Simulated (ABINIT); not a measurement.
Two runs on BaH2 (P6_3/mmc).

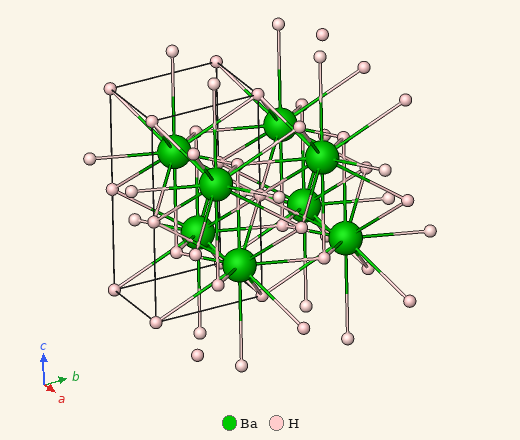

The structure (barium green, hydrogen pink). Bonds to atoms that aren't drawn are left out. 2×2×1 cells are drawn. Some periodic images of atoms are drawn too.

```
Ba H
1.0
     4.46203    0.00000    0.00000
    -2.23101    3.86423    0.00000
     0.00000    0.00000    6.05529
Ba H
2 4
Direct
  0.66667 0.33333 0.75000
  0.33333 0.66667 0.25000
  0.33333 0.66667 0.75000
  0.66667 0.33333 0.25000
  0.00000 0.00000 0.50000
  0.00000 0.00000 0.00000
```

The cell and positions are those that the Materials Project relaxed with its own functionals (PBE, PBE+U or r2SCAN), kept fixed. Spin-orbit coupling is left out unless a run names it.

The first (ABINIT, G0W0 on PBEsol, norm-conserving files, 3×3×2 mesh, 285 bands, screening to 163.3 eV, Godby-Needs plasmon pole) moved the gap on the mesh from 1.47 eV to 3.04 eV.

What gap does the second give (ABINIT, evGW on PBEsol, norm-conserving files, 3×3×2 mesh, 285 bands, screening to 163.3 eV, Godby-Needs plasmon pole, carried to self-consistency)?

3.66 eV, that is +0.62 eV from the first. Updating W too weakens the screening and widens the gap further.

The 3×3×2 mesh is coarse for this cell, which bears on the long-range parts of exchange and screening.

In the updated screening the q = 0 part is built from Kohn-Sham bands under a rigid shift, the other q from the quasiparticle levels.

Wall times in the study that this comes from, which may hold more runs than are used here (ABINIT, PBEsol, BaH2, 6 atoms, cutoff 32 Ha), all on 8 MPI ranks of Arm Neoverse N1, shared host:

| run | k-mesh | bands | screening cutoff | frequencies | runs | wall time |
| --- | --- | --- | --- | --- | --- | --- |
| SCF | 6×6×4 | – | – | – | 1 | 26 s |
| states at fixed density | 3×3×2 | 313 | – | – | 1 | 3.1 min |
| screening | 3×3×2 | 285 | 6 Ha | plasmon pole | 1 | 96 s |
| G0W0 self-energy | 3×3×2 | 285 | 6 Ha | plasmon pole | 1 | 46 s |
| screening, one cycle | 3×3×2 | 285 | 6 Ha | plasmon pole | 6 | 23 to 82 s each |
| evGW self-energy, one cycle | 3×3×2 | 285 | 6 Ha | plasmon pole | 3 | 6.6 min each |

Each time is that of one step. Some steps read the files of earlier runs, which need not all be listed here.

[Paths, hosts, dates, memory and timing lines, banners, echoed tables and standing remarks are left out of the program output.]

[Logs are printed without paths, hosts, clocks, repeated set-up lines and the standing remarks that a program may print on its own settings, such as how far it seeks lower states.]

[Runs of the session that timed out or met a known fault of the program may be left out.]

[Hosts, paths, dates, database ids (printed as entryN), source tags and the programs' standing remarks are cut or masked in the printed files.]

[G0W0 gaps are taken among the corrected bands and points alone; a level outside them can change the order at an edge.]

[Where the unnamed code stands beside ABINIT at settings called matched, ABINIT's density can come from a denser mesh and the files from another edition; pairs whose starting gaps differed by over 0.03 eV were left out, so agreement reads better than it is.]
